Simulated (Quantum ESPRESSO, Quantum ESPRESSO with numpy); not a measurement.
## CaC2: electron mobility, acoustic against temperature, fitted and tested on a withheld row

System: CaC2, 1 Ca and 2 C in the cell, space group R-3m. Cell as run: a = 4.427, b = 4.427, c = 4.427 Å, angles 50.4, 50.4, 50.4°, 3 atoms. From the study “What limits the mobility in CaC2”.

Method: DFT LDA, scalar-relativistic, plane waves, PseudoDojo norm-conserving pseudopotentials (Quantum ESPRESSO 7.5). Settings shared by all rows: cutoff 82 Ry, fixed occupations. The continuum model cannot tell whether a carrier traps itself on a few atoms, as holes do in many halides and oxides. Two models stand side by side: the polaron model dresses the carrier and counts polar modes alone, while the relaxation-time model keeps the bare mass and adds acoustic and impurity scattering, so their mobilities need not agree. Hellwarth's formula also reads low where kT is well under the phonon energy, by about 3kT/2ħω. These are closed-form models on parabolic, isotropic bands, good for trends.

Models at n = N_ionised = 1e16 cm^-3; no intervalley or optical deformation scattering.

The table, with one value held back:

| temperature (K) | electron mobility, acoustic (cm²/Vs) |
| --- | --- |
| 100 | 2770 |
| 150 | 1510 |
| 200 | 978 |
| 300 | 533 |
| 400 | 346 |
| 500 | 248 |
| 700 | ? |

**Question.** Fit the rows given and predict the electron mobility, acoustic at temperature = 700 K.

**Law.** Phonon-limited mobilities often follow a power of the temperature over a limited range, a straight line of ln μ against ln T. Only rows from 200 K up are used. In symbols, ln μ = c0 + c1 ln T, with electron mobility, acoustic in cm²/Vs.

**Fit.** Least squares on 4 rows: the means are 5.80205 for ln T and 6.13095 for ln μ; the sums about the means are Sxx = 0.469506 and Sxy = -0.70328. So c1 = Sxy/Sxx = -1.4979 and c0 = 6.13095 − c1 × 5.80205 = 14.822.

| temperature (K) | ln T | ln μ | computed | fit | computed − fit |
| --- | --- | --- | --- | --- | --- |
| 200 | 5.2983 | 6.8855 | 978 | 978.2 | -0.2 |
| 300 | 5.7038 | 6.2785 | 533 | 532.9 | 0.1 |
| 400 | 5.9915 | 5.8464 | 346 | 346.3 | -0.3 |
| 500 | 6.2146 | 5.5134 | 248 | 247.9 | 0.1 |

The exponent is c1 = -1.5, so μ goes as T^-1.5 over this range. This recovers the T^(−3/2) law that the deformation-potential formula has built in.

**Prediction.** At temperature = 700 K, ln T = 6.5511, the fit gives ln μ = 5.0091, so the law predicts 149.8 cm²/Vs. The computed value is 149 cm²/Vs, 0.8 below the prediction. The row lies beyond the fitted rows, so this is an extrapolation.

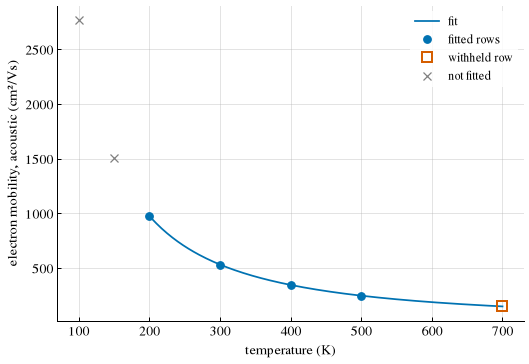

The rows, the fitted law and the withheld row.

Wall times in the study that this comes from, which may hold more runs than are used here (LDA, CaC2, 3 atoms, cutoff 82 Ry), on shared hosts:

| program | run | k-mesh | dense mesh | hardware | runs | wall time |
| --- | --- | --- | --- | --- | --- | --- |
| Quantum ESPRESSO's pw.x | SCF | 6×6×6 | – | 4 MPI ranks of Arm Neoverse V1 | 2 | 12 to 15 s each |
| Quantum ESPRESSO's pw.x | cell relaxation | 6×6×6 | – | 4 MPI ranks of Arm Neoverse V1 | 1 | 1.7 min |
| Quantum ESPRESSO's pw.x | states at fixed density | 12×12×12 | 12×12×12 | 4 MPI ranks of Arm Neoverse V1 | 1 | 69 s |
| Quantum ESPRESSO's pw.x | bands at fixed density | – | – | 4 MPI ranks of Arm Neoverse V1 | 8 | 2.8 to 55 s each |
| Quantum ESPRESSO's pw.x | relaxation of atoms | 6×6×6 | – | 4 MPI ranks of Arm Neoverse V1 | 6 | 29 s to 2.1 min each |
| Quantum ESPRESSO's ph.x | phonons by linear response | 6×6×6 | – | 4 MPI ranks of Arm Neoverse V1 | 1 | 5.3 min |
| Quantum ESPRESSO's dynmat.x | zone-centre modes, IR and Raman | 6×6×6 | – | 1 thread of Arm Neoverse V1 | 3 | 0.46 to 0.47 s each |

Each time is that of one step. Some steps read the files of earlier runs, which need not all be listed here.

[Hosts, paths, dates, database ids (printed as entryN), source tags and the programs' standing remarks are cut or masked in the printed files.]
